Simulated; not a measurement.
# Sr2Nb2O7 (Cmc2_1): relaxation for a chemical potential

A reference phase for chemical potentials: Sr2Nb2O7 (Cmc2_1).

Calculated with an electronic-structure code; plane-wave PAW DFT, PBEsol; relaxation of a reference phase for chemical potentials; PAW set soft_1.

## (1) The starting structure

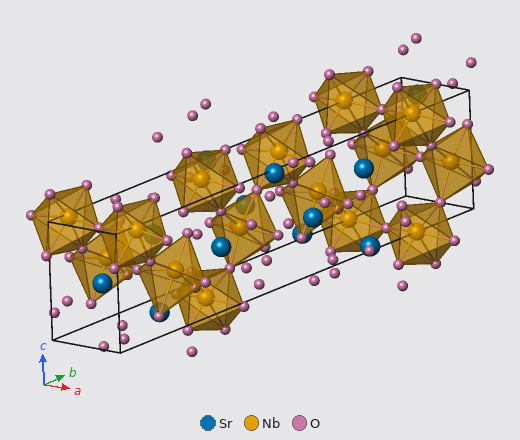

The starting structure, seen slightly off an axis (strontium blue, niobium orange, oxygen pink). This picture shows the conventional cell, with its axes. Some periodic images of atoms are drawn too.

## (2) Reference phase

Lattice and positions are set free, within the symmetry that the program keeps.

pbesol/input.yaml

```yaml
crystal:
  lattice:
    - [1.996001, -13.5011848, 0.0]
    - [1.996001, 13.5011848, 0.0]
    - [0.0, 0.0, 5.7655778]
  atoms:
    - { symbol: Sr, position: [0.29227939, 0.70772061, 0.03833928] }
    - { symbol: Sr, position: [0.70772061, 0.29227939, 0.53833928] }
    - { symbol: Sr, position: [0.44862919, 0.55137081, 0.47086721] }
    - { symbol: Sr, position: [0.55137081, 0.44862919, 0.97086721] }
    - { symbol: Nb, position: [0.83818974, 0.16181026, 0.50263112] }
    - { symbol: Nb, position: [0.16181026, 0.83818974, 0.00263112] }
    - { symbol: Nb, position: [0.0582347, 0.9417653, 0.4711439] }
    - { symbol: Nb, position: [0.9417653, 0.0582347, 0.9711439] }
    - { symbol: O, position: [0.45166091, 0.54833909, 0.94334317] }
    - { symbol: O, position: [0.54833909, 0.45166091, 0.44334317] }
    - { symbol: O, position: [0.90790494, 0.09209506, 0.66335283] }
    - { symbol: O, position: [0.09209506, 0.90790494, 0.16335283] }
    - { symbol: O, position: [0.80014635, 0.19985365, 0.76774056] }
    - { symbol: O, position: [0.19985365, 0.80014635, 0.26774056] }
    - { symbol: O, position: [0.21531953, 0.78468047, 0.79081469] }
    - { symbol: O, position: [0.78468047, 0.21531953, 0.29081469] }
    - { symbol: O, position: [0.99175268, 0.00824732, 0.22279418] }
    - { symbol: O, position: [0.00824732, 0.99175268, 0.72279418] }
    - { symbol: O, position: [0.88836989, 0.11163011, 0.17256826] }
    - { symbol: O, position: [0.11163011, 0.88836989, 0.67256826] }
    - { symbol: O, position: [0.34935227, 0.65064773, 0.4665248] }
    - { symbol: O, position: [0.65064773, 0.34935227, 0.9665248] }
basis:
  ecutwfc: 420
  xc_grid: 2
hamiltonian:
  xc: pbesol
  pseudopotentials: { kind: paw, paw: { folder: soft_1 }, xc_functional: pbe }
kpoints:
  mp_grid: { grid: [7, 7, 5] }
scf:
  occupations: { method: fermi_dirac, width: 0.01 }
  max_iter: 150
output:
  forces: true
  stress: true
relax:
  f_tol: 0.01
  max_steps: 60
  cell: {}
checkpoint:
  write: "../pbesol.run"
  compress: false
  write_wavefunctions: false
  write_every: 100000
```

On the command line:

```console
$ dft run input.yaml --threads 4 --pin off --max-ram 7536MiB --backend cpu --events-out ev --progress --plain --runs-dir out
```

Numbers of over 12 decimals in the logs are rounded to 6 here.

What it wrote:

```text
[... repeated set-up lines and file paths are left out, and long positions are rounded to six places ...]
basis.fft_grid_basis auto: the FFT boxes are laid along the combinations [[1, 1, 0], [0, 1, 0], [0, 0, 1]] of the cell's own vectors, 3.992, 13.648 and 5.766 Å long. The dense box has 27×96×40 points. [...]
Engine: dft, aarch64-unknown-linux-gnu
Pseudopotentials: kind: paw
Pseudopotential: Sr, paw, valence charge 10, recommended cutoff 420 eV (normal), soft_1/Sr.paw
Pseudopotential: Nb, paw, valence charge 13, recommended cutoff 420 eV (normal), soft_1/Nb.paw
Pseudopotential: O, paw, valence charge 6, recommended cutoff 420 eV (normal), soft_1/O.paw
Functional definition: PBEsol
  exchange = pbesol_x
  correlation = pbesol_c
Crystal: 22 atoms, lattice volume = 310.746 Å³
Basis set: ecut = 420 eV, 6097 PW (Γ), FFT grids on a1+a2, a2, a3, exchange–correlation on 54×192×80 points (8 copies of the dense FFT grid, shifted against one another)
Bands: 110, of which v1, the nominal top of the filled ones, is band 88 counted from 1 (87 counted from 0)
Symmetry: 4 space group operations
Space group: Cmc21 (ITA 36), of the structure as read, at distance tolerance 6.8e-5 Å
k-points: 48 of 245 (time reversal used)
Non-local potential: Sr, projectors of the file, l = 0: 3, l = 1: 2, l = 2: 2
Non-local potential: Nb, projectors of the file, l = 0: 3, l = 1: 2, l = 2: 2, l = 3: 1
Non-local potential: O, projectors of the file, l = 0: 2, l = 1: 2, l = 2: 1
PAW form: soft (Blöchl's): semilocal exchange-correlation on the pseudo side does not see the compensation charge
PAW frozen core: Sr, regenerated for the run's functional, and the local potential with it (the file was generated under x = pbe(κ = 0.804, μ = 0.219515), c = pbe(β = 0.066725))
PAW frozen core: Nb, regenerated for the run's functional, and the local potential with it (the file was generated under x = pbe(κ = 0.804, μ = 0.219515), c = pbe(β = 0.066725))
PAW frozen core: O, regenerated for the run's functional, and the local potential with it (the file was generated under x = pbe(κ = 0.804, μ = 0.219515), c = pbe(β = 0.066725))
PAW one-centre angular grid: Sr, 110 points (default); XC on 64 Gauss nodes
PAW one-centre angular grid: Nb, 590 points (default); XC on 64 Gauss nodes
PAW one-centre angular grid: O, 110 points (default); XC on 64 Gauss nodes
Initial density: superposition of atomic densities (chi_scale 0.1, normalization cell, long waves kept (reshape's long-wave potential 0.12 eV rms))
Initial wavefunctions: pseudopotential atomic-orbital guess
Functional: x = pbesol(κ = 0.804, μ = 0.123457), c = pbesol(β = 0.046)
SCF iter   1: F=—  HF=-39840.495371 eV  |F-HF|=—  |Δ(HF+E_count)|=         —  Δρ=6.86e-2  dr2=2.72e1  ethr=3.10e-3  ⟨swp⟩=9.4  Hψ=29490  notcnv=0  defer=192
preconditioner: auto → Resta (q_TF=auto, 2.482 Å⁻¹)  ε∞=4.4  [insulator: Δε(μ)=3.604 eV  Ē_g=13.394 eV  σ=0.010 eV  W_gap=1.00  n_scr=78 (ndim 8)  ℏωp=24.6 eV  f_vac=0.000  D(μ)=0.00/eV (n_scr^D=0)  ε∞_Penn≈4.4]
SCF iter   2: F=—  HF=-39834.909036 eV  |F-HF|=—  |Δ(HF+E_count)|=    5.59e0  Δρ=3.67e-2  dr2=7.72e0  ethr=3.10e-3  ⟨swp⟩=3.2  Hψ=9509  notcnv=0  defer=737
SCF iter   3: F=—  HF=-39832.888864 eV  |F-HF|=—  |Δ(HF+E_count)|=    2.02e0  Δρ=7.91e-3  dr2=2.42e-1  ethr=3.10e-3  ⟨swp⟩=4.1  Hψ=9248  notcnv=0  defer=737
SCF iter   4: F=—  HF=-39832.876515 eV  |F-HF|=—  |Δ(HF+E_count)|=   1.23e-2  Δρ=3.27e-3  dr2=4.10e-2  ethr=1.38e-4  ⟨swp⟩=3.5  Hψ=10240  notcnv=0  defer=762
SCF iter   5: F=—  HF=-39832.879307 eV  |F-HF|=—  |Δ(HF+E_count)|=   2.79e-3  Δρ=9.99e-4  dr2=3.40e-3  ethr=2.33e-5  ⟨swp⟩=2.5  Hψ=7713  notcnv=0  defer=762
SCF iter   6: F=—  HF=-39832.881569 eV  |F-HF|=—  |Δ(HF+E_count)|=   2.26e-3  Δρ=3.66e-4  dr2=5.73e-4  ethr=1.93e-6  ⟨swp⟩=2.7  Hψ=7908  notcnv=0  defer=762
SCF iter   7: F=—  HF=-39832.881993 eV  |F-HF|=—  |Δ(HF+E_count)|=   4.24e-4  Δρ=1.20e-4  dr2=6.12e-5  ethr=3.26e-7  ⟨swp⟩=2.0  Hψ=7671  notcnv=0  defer=762
SCF iter   8: F=—  HF=-39832.882601 eV  |F-HF|=—  |Δ(HF+E_count)|=   6.08e-4  Δρ=3.86e-5  dr2=5.50e-6  ethr=3.48e-8  ⟨swp⟩=2.0  Hψ=8096  notcnv=0  defer=762
SCF iter   9: F=—  HF=-39832.882604 eV  |F-HF|=—  |Δ(HF+E_count)|=   2.25e-6  Δρ=1.48e-5  dr2=7.65e-7  ethr=3.13e-9  ⟨swp⟩=2.0  Hψ=8152  notcnv=0  defer=762
SCF iter  10: F=-39832.882604 eV  HF=-39832.882604 eV  |F-HF|=3.26e-8  |Δ(HF+E_count)|=   3.02e-7  Δρ=2.90e-6  dr2=3.71e-8  ethr=5.68e-11  ⟨swp⟩=3.1  Hψ=21148  notcnv=0
SCF 1 converged in 10 iterations: F = -39832.882604 eV  dr2 = 3.71e-8
  greatest PAW one-centre occupation: 0.998 electrons in one spin orbital (limit 2), on the Nb atom at site 7 (counted from 0), in its partial waves of l = 0
relax step   1: F+E_penalty+E_count = -39832.88260385 eV  Δ(F+E_penalty+E_count) = +0.000e0 eV  max|allowed force component| = 5.607e-1 eV/Å  Δτ_max = 0.0000 Å  P = -5.729 GPa  Ω = 310.746 Å³  (10 SCF iters, dr2 threshold 1.00e-7 eV, accepted)
[...]
relax step   2: F+E_penalty+E_count = -39833.07363908 eV  Δ(F+E_penalty+E_count) = -1.910e-1 eV  max|allowed force component| = 1.249e-1 eV/Å  Δτ_max = 0.0196 Å  P = +2.049 GPa  Ω = 295.931 Å³  energy of the carried Pulay correction = +3.170e-2 eV  (8 SCF iters, dr2 threshold 2.20e-6 eV, accepted)
[...]
relax step  12: F+E_penalty+E_count = -39833.08791603 eV  Δ(F+E_penalty+E_count) = +1.589e-2 eV  max|allowed force component| = 5.098e-3 eV/Å  Δτ_max = 0.0000 Å  P = -0.104 GPa  Ω = 301.705 Å³  stress off target by 1.19e-1 GPa  SCF on the basis re-selected at this cell (its energy is not comparable with the rows above)  (8 SCF iters)
relax step  13: F+E_penalty+E_count = -39833.08891997 eV  Δ(F+E_penalty+E_count) = -1.004e-3 eV  max|allowed force component| = 2.788e-2 eV/Å  Δτ_max = 0.0046 Å  P = +0.049 GPa  Ω = 301.250 Å³  energy of the carried Pulay correction = +9.708e-4 eV  (7 SCF iters, dr2 threshold 3.52e-8 eV, accepted)
relax step  14: F+E_penalty+E_count = -39833.08884883 eV  Δ(F+E_penalty+E_count) = +7.114e-5 eV  max|allowed force component| = 1.336e-2 eV/Å  Δτ_max = 0.0061 Å  P = +0.013 GPa  Ω = 301.328 Å³  energy of the carried Pulay correction = +8.036e-4 eV  (6 SCF iters, dr2 threshold 4.86e-8 eV, accepted)
relax step  15: F+E_penalty+E_count = -39833.08873493 eV  Δ(F+E_penalty+E_count) = +1.139e-4 eV  max|allowed force component| = 6.517e-3 eV/Å  Δτ_max = 0.0009 Å  P = -0.011 GPa  Ω = 301.386 Å³  energy of the carried Pulay correction = +6.814e-4 eV  (6 SCF iters, dr2 threshold 1.12e-8 eV, accepted)
[...]
relax step  16: F+E_penalty+E_count = -39833.08808026 eV  Δ(F+E_penalty+E_count) = +6.547e-4 eV  max|allowed force component| = 6.517e-3 eV/Å  Δτ_max = 0.0000 Å  P = -0.013 GPa  Ω = 301.386 Å³  stress off target by 1.67e-2 GPa  SCF on the basis re-selected at this cell (its energy is not comparable with the rows above)  (5 SCF iters)
basis re-selected at this cell: Δ(F+E_penalty+E_count) = +6.547e-4 eV, ΔP = -0.002 GPa vs the last step (what re-selecting the basis moved, of the pressure what is left beyond the Pulay correction that the steps carried, after the strain that the cell walked [...]
SCF converged after 5 iterations
Free energy (F): -39833.088080 eV
Harris-Foulkes:  -39833.088080 eV  (|F-HF|=7.28e-12)
Internal energy: -39833.088080 eV  (E = F + TS)
E sigma→0 (E₀):  -39833.088080 eV
Fermi energy:    9.590144 eV
--- Per-component energies (eV) ---
  E_band       = -947.854101
  E_kinetic    = 4788.327570
  E_local      = -11978.326313  (includes V_loc(G=0)·N_el)
  E_nonlocal   = 2037.522827
  E_hartree    = 4075.337443
  E_xc         = -2352.365102
  E_vxc        = -2703.376748  (∫ρ·V_xc dr)
  E_paw        = -24854.066486  (= ΣΔE_a)
  E_vpaw       = -1242.686867  (= ΣTr[D̂ρ^β])
  E_aug_tail   = 0.010754  (compensation charges beyond the density's cutoff)
  E_ewald      = -11551.315034
  E_core_change = 1.786261  (= ΣΔE_core)
  E_smearing   = -0.000000  (= −TS)
  E_closure    = 0.000000  (closes the sum)
  Σ components = -39833.088080   (vs F -39833.088080, Δ=0.00e0)
--- Forces (eV/Å), atoms counted from 1 ---
  atom   1  Sr     0.00000000    -0.00110026     0.00004690
  atom   2  Sr     0.00000000     0.00110026     0.00004690
  atom   3  Sr     0.00000000    -0.00200346    -0.00155257
  atom   4  Sr     0.00000000     0.00200346    -0.00155257
  atom   5  Nb     0.00000000    -0.00412746     0.00006074
  atom   6  Nb    -0.00000000     0.00412746     0.00006074
  atom   7  Nb    -0.00000000     0.00651689     0.00240686
  atom   8  Nb    -0.00000000    -0.00651689     0.00240686
  atom   9  O      0.00000000     0.00176425    -0.00068772
  atom  10  O      0.00000000    -0.00176425    -0.00068772
  atom  11  O     -0.00000000     0.00328116    -0.00190533
  atom  12  O     -0.00000000    -0.00328116    -0.00190533
  atom  13  O      0.00000000     0.00004285    -0.00141828
  atom  14  O      0.00000000    -0.00004285    -0.00141828
  atom  15  O      0.00000000    -0.00024329     0.00098368
  atom  16  O      0.00000000     0.00024329     0.00098368
  atom  17  O      0.00000000     0.00030504     0.00019618
  atom  18  O      0.00000000    -0.00030504     0.00019618
  atom  19  O      0.00000000     0.00158354     0.00175443
  atom  20  O      0.00000000    -0.00158354     0.00175443
  atom  21  O      0.00000000     0.00198544     0.00011590
  atom  22  O      0.00000000    -0.00198544     0.00011590
  max |Σ_I F_I| component: 1.57e-6 eV/Å
--- Stress (GPa, compression-positive) ---
       -0.015881       0.000000       0.000000
        0.000000      -0.016710       0.000000
        0.000000       0.000000      -0.007712
  P = ⅓ Tr σ = -0.0134 GPa (-0.134 kbar)
--- Relaxed structure (14 steps of the walk, 14 accepted, 2 SCFs on fresh bases) ---
  F+E_penalty+E_count = -39833.08808026 eV   max|allowed force component| = 6.517e-3 eV/Å   (the final SCF, on the basis selected at the relaxed cell)
  cell:  # Å, volume = 301.3858 Å³
    - [1.974815, -13.414436, 0.0]
    - [1.974815, 13.414436, 0.0]
    - [0.0, 0.0, 5.688450]
  atoms:
    - { symbol: Sr, position: [0.290282, 0.709718, 0.030347] }
    - { symbol: Sr, position: [0.709718, 0.290282, 0.530347] }
    - { symbol: Sr, position: [0.448009, 0.551991, 0.471834] }
    - { symbol: Sr, position: [0.551991, 0.448009, 0.971834] }
    - { symbol: Nb, position: [0.838750, 0.161250, 0.498372] }
    - { symbol: Nb, position: [0.161250, 0.838750, -0.001628] }
    - { symbol: Nb, position: [0.057248, 0.942752, 0.473063] }
    - { symbol: Nb, position: [0.942752, 0.057248, 0.973063] }
    - { symbol: O, position: [0.452076, 0.547924, 0.947824] }
    - { symbol: O, position: [0.547924, 0.452076, 0.447824] }
    - { symbol: O, position: [0.907021, 0.092979, 0.671178] }
    - { symbol: O, position: [0.092979, 0.907021, 0.171178] }
    - { symbol: O, position: [0.799197, 0.200803, 0.760105] }
    - { symbol: O, position: [0.200803, 0.799197, 0.260105] }
    - { symbol: O, position: [0.213892, 0.786108, 0.782821] }
    - { symbol: O, position: [0.786108, 0.213892, 0.282821] }
    - { symbol: O, position: [0.993007, 0.006993, 0.224944] }
    - { symbol: O, position: [0.006993, 0.993007, 0.724944] }
    - { symbol: O, position: [0.890650, 0.109350, 0.182513] }
    - { symbol: O, position: [0.109350, 0.890650, 0.682513] }
    - { symbol: O, position: [0.349460, 0.650540, 0.467118] }
    - { symbol: O, position: [0.650540, 0.349460, 0.967118] }
```

The job ended after 11 min (4 threads of Arm Neoverse V2, shared host; peak memory 1.7 GiB; 45 min of CPU time).

The steps of the relaxation:

| step | energy less that of the first step (eV) | largest force component (eV/Å) | pressure (GPa) | volume (Å³) |
| --- | --- | --- | --- | --- |
| 1 | 0.0000 | 0.5607 | -5.73 | 310.75 |
| 2 | -0.1910 | 0.1249 | 2.05 | 295.93 |
| 3 | -0.2138 | 0.0615 | -0.05 | 301.54 |
| 4 | -0.2176 | 0.0378 | -0.10 | 301.23 |
| 5 | -0.2186 | 0.0959 | -0.05 | 301.54 |
| 6 | -0.2205 | 0.0574 | 0.01 | 301.50 |
| 7 | -0.2207 | 0.0446 | 0.01 | 301.65 |
| 8 | -0.2209 | 0.0297 | 0.00 | 301.72 |
| 9 | -0.2210 | 0.0133 | 0.00 | 301.76 |
| 10 | -0.2211 | 0.0119 | 0.01 | 301.73 |
| 11 | -0.2212 | 0.0051 | 0.00 | 301.71 |
| 12 | -0.2053 | 0.0051 | -0.10 | 301.71 |
| 13 | -0.2063 | 0.0279 | 0.05 | 301.25 |
| 14 | -0.2062 | 0.0134 | 0.01 | 301.33 |
| 15 | -0.2061 | 0.0065 | -0.01 | 301.39 |
| 16* | -0.2055 | 0.0065 | -0.01 | 301.39 |

Relaxation steps marked * repeat the geometry before them on a plane-wave basis chosen anew for their cell, so energy and pressure can jump there. The log counts 2 steps on a newly chosen plane-wave basis, not all of them marked here; energy and pressure can jump at such steps.

The run keeps the 4 symmetry operations that it works with, so distortions that break them were not tested.

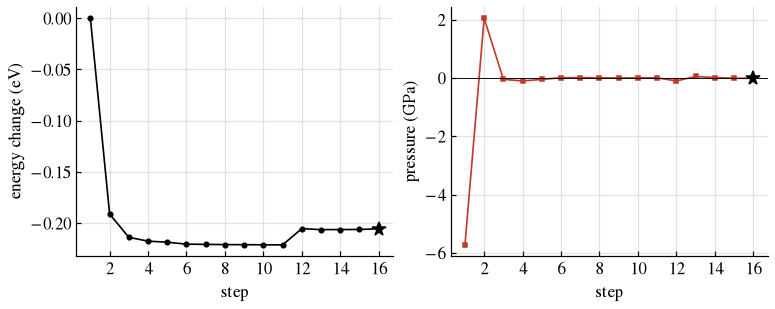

Energy and pressure along the relaxation. Stars mark steps on a basis chosen anew.

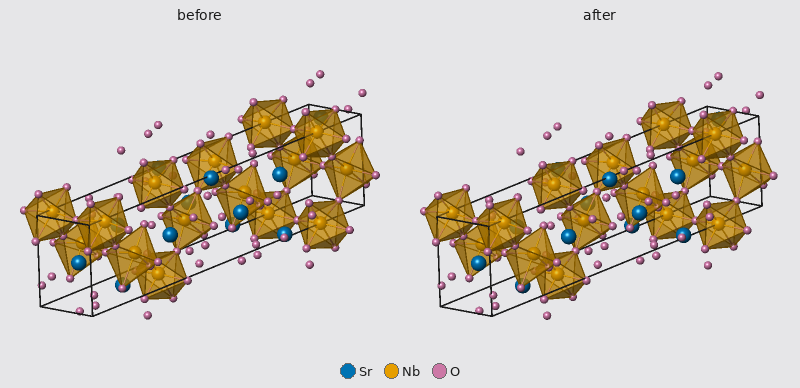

The structure before and after the relaxation, drawn at the same scale.

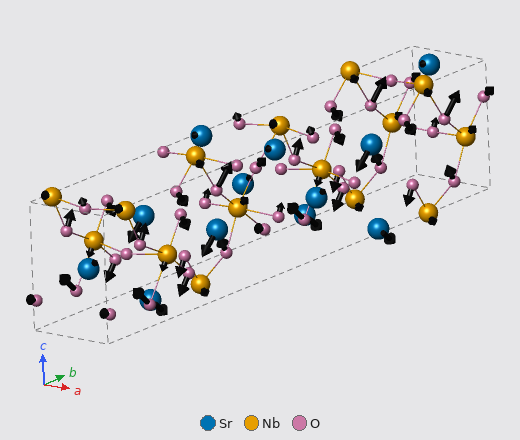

Displacements in the relaxation, exaggerated, measured against the changing cell; the longest in the cell stands for 0.08 Å. Some periodic images of atoms are drawn too.

| conventional cell, symmetrised | before | after | change |
| --- | --- | --- | --- |
| a (Å) | 3.992 | 3.950 | -1.1 % |
| b (Å) | 27.002 | 26.829 | -0.6 % |
| c (Å) | 5.766 | 5.688 | -1.3 % |
| volume (Å³/atom) | 14.12 | 13.70 | -3.0 % |

The atoms that moved most (Å, as changes of fractional coordinates times the final cell):

| atom | dx | dy | dz | length |
| --- | --- | --- | --- | --- |
| O20 | 0.000 | 0.061 | 0.057 | 0.083 |
| O19 | 0.000 | -0.061 | 0.057 | 0.083 |
| Sr1 | 0.000 | 0.054 | -0.045 | 0.070 |
| Sr2 | 0.000 | -0.054 | -0.045 | 0.070 |
| O16 | 0.000 | -0.038 | -0.045 | 0.059 |
| O15 | 0.000 | 0.038 | -0.045 | 0.059 |
| O12 | 0.000 | -0.024 | 0.045 | 0.050 |
| O11 | 0.000 | 0.024 | 0.045 | 0.050 |

Final coordinates:

```
Sr Nb O
1.0
     1.97482  -13.41444    0.00000
     1.97482   13.41444    0.00000
     0.00000    0.00000    5.68845
Sr Nb O
4 4 14
Direct
  0.29028 0.70972 0.03035
  0.70972 0.29028 0.53035
  0.44801 0.55199 0.47183
  0.55199 0.44801 0.97183
  0.83875 0.16125 0.49837
  0.16125 0.83875 0.99837
  0.05725 0.94275 0.47306
  0.94275 0.05725 0.97306
  0.45208 0.54792 0.94782
  0.54792 0.45208 0.44782
  0.90702 0.09298 0.67118
  0.09298 0.90702 0.17118
  0.79920 0.20080 0.76011
  0.20080 0.79920 0.26011
  0.21389 0.78611 0.78282
  0.78611 0.21389 0.28282
  0.99301 0.00699 0.22494
  0.00699 0.99301 0.72494
  0.89065 0.10935 0.18251
  0.10935 0.89065 0.68251
  0.34946 0.65054 0.46712
  0.65054 0.34946 0.96712
```

This step gave:

| Item | Value |
| --- | --- |
| energy per atom on the program's zero | -1810.5949 eV |

The relaxation ends with a largest force component of 0.0065 eV/Å and a pressure of -0.01 GPa.

## (3) Summary of results

```json
{
 "formation energy from Sr (fcc), Nb (bcc) and O (O2 molecule)": "-3.006 eV/atom",
 "volume per atom, start and end": "14.12 and 13.70 Å³",
 "cell vectors at the end, lengths": "13.559, 13.559, 5.688 Å"
}
```

What this shows: The cell shrank by 3.0 % in volume. From the first step to the last the energy fell by 0.205 eV, across changes of basis, and the largest move was 0.08 Å (O20 and 1 other atom alike). The energy per atom is on the program's own zero and has a meaning only in differences between runs alike.

[Logs are printed without paths, hosts, clocks, repeated set-up lines and the standing remarks that a program may print on its own settings, such as how far it seeks lower states.]

[Elemental Th, Pa, Ac and Ra were run at their measured lattice, without relaxation.]

[Hosts, paths, dates, database ids (printed as entryN), source tags and the programs' standing remarks are cut or masked in the printed files.]
